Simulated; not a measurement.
## Single-point calculation, with input and output: ZrGe$_{53}$ (part 1 of 2)

ZrGe$_{53}$ (defect cell, 54 atoms in the cell), computed with DFT PBE, scalar-relativistic, plane waves, PAW, spin-polarised.

The structure derives from an entry of the Crystallography Open Database.

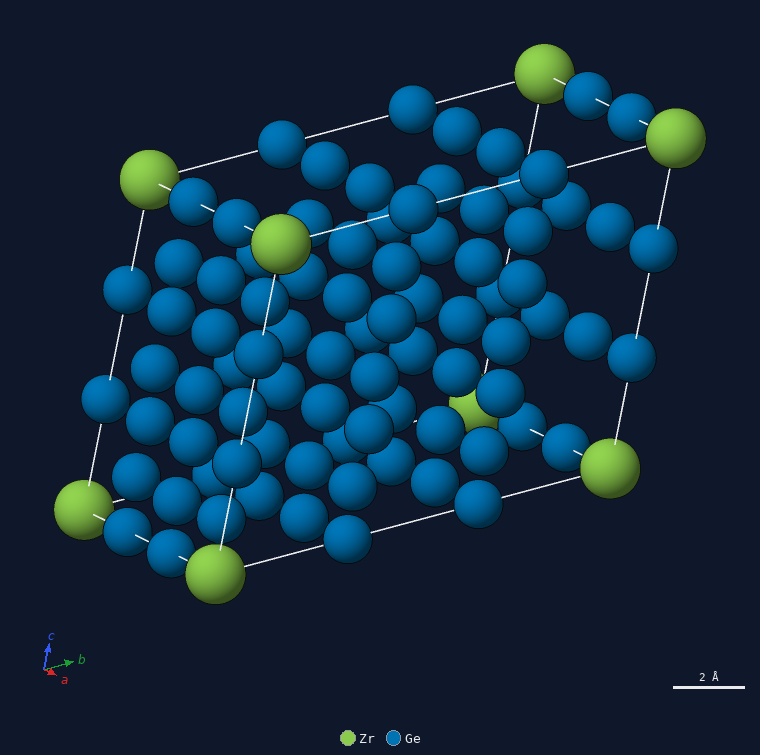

Figure 1. The structure (spheres-only view of the cell of the calculation, seen slightly off an axis). An atom can appear more than once, as a periodic image.

**Input file**
```yaml
crystal:
  lattice:
    - [0.0, 8.48673, 8.48673]
    - [8.48673, 0.0, 8.48673]
    - [8.48673, 8.48673, 0.0]
  atoms:
    - { symbol: Zr, position: [-0.0002090921, 0.0002367985, -1.34249e-05] }
    - { symbol: Ge, position: [-0.0012373, -0.0008310519, 0.3357070814] }
    - { symbol: Ge, position: [-0.0013689274, -0.0008651772, 0.6668607707] }
    - { symbol: Ge, position: [-0.001231008, 0.3359077743, -0.0011771624] }
    - { symbol: Ge, position: [0.0009621271, 0.3332893675, 0.3329699034] }
    - { symbol: Ge, position: [-0.0012179023, 0.3359148996, 0.6664642585] }
    - { symbol: Ge, position: [-0.0013496222, 0.6670473351, -0.0011198466] }
    - { symbol: Ge, position: [-0.0012500485, 0.6669760121, 0.3354833763] }
    - { symbol: Ge, position: [-0.0003599932, 0.6669833023, 0.6667265299] }
    - { symbol: Ge, position: [0.3351899435, -0.0009487161, -0.0011645732] }
    - { symbol: Ge, position: [0.3327261136, 0.0013125485, 0.3330547882] }
    - { symbol: Ge, position: [0.3354618446, -0.0009594612, 0.6665984746] }
    - { symbol: Ge, position: [0.3327500107, 0.3331216127, 0.0011488817] }
    - { symbol: Ge, position: [0.3329840606, 0.3330989932, 0.3329036697] }
    - { symbol: Ge, position: [0.3332674817, 0.3336380575, 0.6664910442] }
    - { symbol: Ge, position: [0.335612175, 0.666582381, -0.0011383766] }
    - { symbol: Ge, position: [0.3332621213, 0.6667811564, 0.3333632306] }
    - { symbol: Ge, position: [0.3332621362, 0.6667316418, 0.666577367] }
    - { symbol: Ge, position: [0.6661431162, -0.0008163941, -0.0010799515] }
    - { symbol: Ge, position: [0.666607139, -0.0009065466, 0.3355064654] }
    - { symbol: Ge, position: [0.6665656785, 3.7748e-05, 0.6667292948] }
    - { symbol: Ge, position: [0.6667473177, 0.3356664423, -0.0012326433] }
    - { symbol: Ge, position: [0.6665312333, 0.3336464435, 0.3333508085] }
    - { symbol: Ge, position: [0.6663511114, 0.3336864198, 0.6665254446] }
    - { symbol: Ge, position: [0.6665870707, 0.6669957276, -0.000269757] }
    - { symbol: Ge, position: [0.6663387402, 0.6668656829, 0.3333848845] }
    - { symbol: Ge, position: [0.666578517, 0.6669438531, 0.6666974494] }
    - { symbol: Ge, position: [0.0875585184, 0.0882881751, 0.0880989701] }
    - { symbol: Ge, position: [0.0821365589, 0.0826777465, 0.4178234814] }
    - { symbol: Ge, position: [0.0878699128, 0.0883243265, 0.7360485464] }
    - { symbol: Ge, position: [0.0821474197, 0.4180105913, 0.0823517255] }
    - { symbol: Ge, position: [0.0823702702, 0.4179515005, 0.417464442] }
    - { symbol: Ge, position: [0.0833971569, 0.4168100289, 0.749900467] }
    - { symbol: Ge, position: [0.088014609, 0.7363091826, 0.0878773948] }
    - { symbol: Ge, position: [0.0833792826, 0.7502459714, 0.4165366903] }
    - { symbol: Ge, position: [0.0833760671, 0.7501862962, 0.7499643531] }
    - { symbol: Ge, position: [0.4171603779, 0.0825323077, 0.0824341511] }
    - { symbol: Ge, position: [0.4175835982, 0.0825145558, 0.4175883411] }
    - { symbol: Ge, position: [0.4163791219, 0.0837505931, 0.7499014595] }
    - { symbol: Ge, position: [0.4177120382, 0.4175942445, 0.0823115456] }
    - { symbol: Ge, position: [0.4163351279, 0.416570898, 0.416272111] }
    - { symbol: Ge, position: [0.4161397366, 0.4165184756, 0.7509345727] }
    - { symbol: Ge, position: [0.4163951293, 0.7500998958, 0.0834774905] }
    - { symbol: Ge, position: [0.4161234364, 0.7511110581, 0.4163686332] }
    - { symbol: Ge, position: [0.4164109125, 0.7500837421, 0.7499448822] }
    - { symbol: Ge, position: [0.7358627467, 0.0880609619, 0.0879174711] }
    - { symbol: Ge, position: [0.7498597469, 0.0837663906, 0.4165421718] }
    - { symbol: Ge, position: [0.7496671629, 0.0838181916, 0.750012012] }
    - { symbol: Ge, position: [0.7498713778, 0.4168094755, 0.0834640088] }
    - { symbol: Ge, position: [0.7507553949, 0.4166670141, 0.4163153916] }
    - { symbol: Ge, position: [0.7498452086, 0.4167771438, 0.7498232394] }
    - { symbol: Ge, position: [0.7496992489, 0.7502717502, 0.0835147918] }
    - { symbol: Ge, position: [0.7498052583, 0.7501606173, 0.4165148588] }
    - { symbol: Ge, position: [0.7498430164, 0.7502401162, 0.7499366585] }
magnetization:
  spin_polarized: true
basis:
  ecutwfc: 420
  fft_grid_basis: typed
kpoints:
  mp_grid: { grid: [1, 1, 1] }
hamiltonian:
  xc: pbe
  pseudopotentials: { kind: paw }
scf:
  occupations: { method: gaussian, width: 0.05 }
  n_extra_bands: 20
output:
  forces: true
  stress: false
  eigenvalues: true
  bader: false
  write_density: false
  volumetric_format: npy
  populations: true
  band_densities:
    - { e_range: [-0.71, -0.1] }
    - { e_range: [0.09, 0.7] }
    - { e_range: [-0.14, -0.08] }
    - { e_range: [0.88, 0.95] }
    - { e_range: [-1.28, -0.9] }
  dos:
    e_range: [-30, 8]
    de: 0.02
    method: { smearing: { sigma: 0.03, scheme: gaussian } }
    projected: { site_lists: { Ge: [Ge], Zr: [Zr] } }
checkpoint:
  read: start.run
  write: ck
  compress: false
  write_wavefunctions: false
  write_every: 100000
```

Hardware: 8 threads of Intel Xeon (Granite Rapids), 32 GiB of memory available, shared host.

Launch command:
```bash
dft run input.yaml --threads 8 --pin off --max-ram 16384MiB --backend cpu --events-out ev --progress --plain --runs-dir out
```

**What the program printed**
```
Warning: checkpoint.read: spin seed differs: saved a98b24f8ca70…, current fabeab18c3a5…; the loaded state replaces the seed-built initial guess (but the starting_ns of a DFT+U solve that opens without the state's occupation matrices), so the run may converge into the producing seed's basin, or, where the symmetry group that follows from this deck's starting moments and starting_ns does not hold the saved magnetisation, lose that magnetisation at its first build. Where atoms have moved since the state was saved, this difference can also decide whether moments are moved with them. A self-consistent run of this deck without the state starts from its starting moments and, under a DFT+U term, its starting_ns
scf.n_extra_bands = 20 over 377 filled bands (N_el = 754.0): the run solves 397 bands
Engine: dft, x86_64-unknown-linux-gnu
Pseudopotentials: kind: paw
Pseudopotential: Zr, paw, valence charge 12, recommended cutoff 420 eV (normal), Zr.paw
Pseudopotential: Ge, paw, valence charge 14, recommended cutoff 420 eV (normal), Ge.paw
Functional definition: PBE
  parameter kappa = 0.804
  parameter beta = 0.06672455060314922
  exchange = pbe_x(kappa = kappa, mu = beta*pi^2/3)
  correlation = pbe_c(beta = beta)
Crystal: 54 atoms, lattice volume = 1222.506 Å³
Basis set: ecut = 420 eV, 23973 PW (Γ), exchange–correlation on 162×162×162 points (8 copies of the dense FFT grid, shifted against one another)
Bands: 397, of which v1, the nominal top of the filled ones, is band 377 counted from 1 (376 counted from 0)
Symmetry: 1 space group operations
Space group: P1 (ITA 1), of the structure as read, at distance tolerance 1.1e-4 Å
k-points: 1
Non-local potential: Zr, projectors of the file, l = 0: 3, l = 1: 2, l = 2: 2, l = 3: 2
Non-local potential: Ge, projectors of the file, l = 0: 2, l = 1: 2, l = 2: 3, l = 3: 1
PAW form: soft (Blöchl's): semilocal exchange-correlation on the pseudo side does not see the compensation charge
PAW one-centre angular grid: Zr, 590 points (default); XC on 64 Gauss nodes
PAW one-centre angular grid: Ge, 590 points (default); XC on 64 Gauss nodes
Initial density: read from a saved state, or passed on in memory by an earlier SCF of this step, an earlier step, the calling program or the single point that the run made first
Stability of the state it starts from, as read at its close in the collinear treatment: not read negative (Ritz values of 1 − χ₀K, real part plus size of imaginary part, from 0.91 to 1.0, by its mixing steps under no symmetry); its run was given moments
Initial wavefunctions: pseudopotential atomic-orbital guess
Functional: x = pbe(κ = 0.804, μ = 0.2195149727645171), c = pbe(β = 0.06672455060314922)
iter 1 solved again at ethr=2.88e-10 eV; its pass at ethr=3.10e-3 eV (dr2=2.17e-6 eV) is discarded
SCF iter   1: F=—  HF=-231797.484482 eV  |F-HF|=—  |Δ(HF+E_count)|=         —  Δρ=2.99e-7 (↑2.99e-7 ↓2.99e-7)  dr2=9.67e-9  dr2_m=6.02e-13  M=-0.000 μB ∫|m|=0.000 μB  β_m=0.30  ethr=2.88e-10  ⟨swp⟩=4.0  Hψ=6730  notcnv=0
preconditioner: auto → Resta (q_TF=auto, 2.517 Å⁻¹)  ε∞=3.2  [insulator: Δε(μ)=0.217 eV  Ē_g=19.813 eV  σ=0.050 eV  W_gap=1.00  n_scr=330 (ndim 8)  ℏωp=29.1 eV  f_vac=0.090  D(μ)=0.70/eV (n_scr^D=0)  ε∞_Penn≈3.2]
spin=Collinear: Resta preconditioning applied to the charge; magnetization (m = ρ↑ − ρ↓) channel mixes plain (no charge-response kernel on spin).
SCF iter   2: F=-231797.484482 eV  HF=-231797.484482 eV  |F-HF|=2.15e-9  |Δ(HF+E_count)|=   1.16e-9  Δρ=1.83e-7 (↑1.83e-7 ↓1.83e-7)  dr2=3.15e-9  dr2_m=3.18e-13  M=-0.000 μB ∫|m|=0.000 μB  ethr=1.28e-12  ⟨swp⟩=4.0  Hψ=1804  notcnv=0
SCF 1 converged in 2 iterations: F = -231797.484482 eV  dr2 = 3.15e-9
  greatest PAW one-centre occupation: 0.998 electrons in one spin orbital (limit 2), on the Ge atom at site 18 (counted from 0), in its partial waves of l = 2
NSCF: frozen V_eff on 1 k-points
SCF converged after 2 iterations
Magnetization: -0.0000 μB (377.0000 up, 377.0000 down)
Absolute magnetization: 0.0000 μB (∫|ρ↑−ρ↓|, with the PAW one-centre terms)
Spin contamination: 0.0000 ħ² per cell (⟨S²⟩ above its minimum at these occupations)
Per-site moments (μB) at R_I (Å): [(-4.286101739420898e-8, 1.0668878369065482), (3.749523261846156e-8, 1.00243203291955), (3.979598064667638e-8, 1.0025860341039707), (3.768898659616292e-8, 1.0025126590819435), (-6.3726218516379545e-9, 1.011422765860566), (3.0482633607367e-8, 1.0023853536953449), (3.481034420156928e-8, 1.0025979999851535), (3.187693630999492e-8, 1.0025090938745236), (3.273222949332569e-10, 1.009766427951621), (3.2121509306690315e-8, 1.0026629820028619), (-7.694467610875613e-9, 1.0114016078392303), (2.868705120129826e-8, 1.0024234426284717), (-7.292093570846034e-9, 1.0114533355854858), (-1.2652714624511976e-8, 1.011360830379083), (2.320684863590352e-9, 1.0100629978170308), (3.071608994040536e-8, 1.0023804677892463), (6.433696343580557e-11, 1.0101136922862868), (8.29371485517655e-10, 1.0100551937552091), (3.861423881468783e-8, 1.0023691280748948), (2.7710687750256103e-8, 1.002458274009446), (-3.0566926648725905e-9, 1.0097690113764932), (2.414478803418498e-8, 1.0025600858212176), (-2.352172953432652e-10, 1.0101022488324147), (4.473133731705353e-10, 1.0100548955762798), (-1.2985731016772577e-9, 1.0097526236860206), (4.88371310615672e-10, 1.0100622114094193), (-7.759349035380611e-9, 1.0097784445718883), (-4.9829134817165605e-8, 1.00243203291955), (8.17602617559346e-9, 1.0065480402818499), (-4.4285976814864915e-8, 1.0023853536953449), (1.0033970007169697e-8, 1.006593105051005), (1.1365567546161064e-8, 1.006552541963702), (1.0212027931028226e-8, 1.0062747300597956), (-4.705755773294575e-8, 1.0023804677892463), (1.0941179287612872e-8, 1.0062792882599245), (8.56654007914586e-9, 1.0062456743637238), (7.166283677678528e-9, 1.0064819574889834), (9.012843676859565e-9, 1.0065927424491645), (9.955686825518425e-9, 1.006307756835052), (1.2395593550766288e-8, 1.0065040494752995), (-3.0593719572623796e-9, 1.011360830379083), (-5.570849303277695e-9, 1.0113900545680274), (7.051083876987629e-9, 1.006253923151275), (-4.224117820911698e-9, 1.0113897637112959), (9.850394128645093e-9, 1.0062550507408206), (-4.6964610757010595e-8, 1.0023691280748948), (1.308888576682521e-8, 1.0061977864483667), (6.392961621649412e-9, 1.0062216962653108), (8.92679089928784e-9, 1.0061747552878257), (-4.2787837038450344e-9, 1.0113995278758343), (1.0227198351427994e-8, 1.0063360831874089), (9.34791823389088e-9, 1.0062362464961672), (8.739600012747827e-9, 1.0063157020751683), (5.790595540728766e-9, 1.0097526236860206)]
Free energy (F): -231797.484482 eV
Harris-Foulkes:  -231797.484482 eV  (|F-HF|=2.15e-9)
Internal energy: -231797.483602 eV  (E = F + TS)
E sigma→0 (E₀):  -231797.484042 eV
Entropy (-TS):   -0.000881 eV (-0.016 meV/atom)
Fermi energy:    8.716469 eV
--- Per-component energies (eV) ---
  E_band       = -7886.339721
  E_kinetic    = 6290.046480
  E_local      = -132006.578814  (includes V_loc(G=0)·N_el)
  E_nonlocal   = 22318.815668
  E_hartree    = 57955.971313
  E_xc         = -4170.352338
  E_vxc        = -3622.252900  (∫ρ·V_xc dr)
  E_paw        = -110068.659023  (= ΣΔE_a)
  E_vpaw       = -16778.334903  (= ΣTr[D̂ρ^β])
  E_aug_tail   = 0.018998  (compensation charges beyond the density's cutoff)
  E_ewald      = -72116.745885
  E_smearing   = -0.000881  (= −TS)
  E_closure    = -0.000000  (closes the sum)
  Σ components = -231797.484482   (vs F -231797.484482, Δ=0.00e0)
```

Time and hardware: the run behind this (54 atoms in its input, 2 SCF iterations) needed 42 s of wall time on 8 threads of Intel Xeon 6975P-C (Granite Rapids). The machine was shared, and the program was a development build.
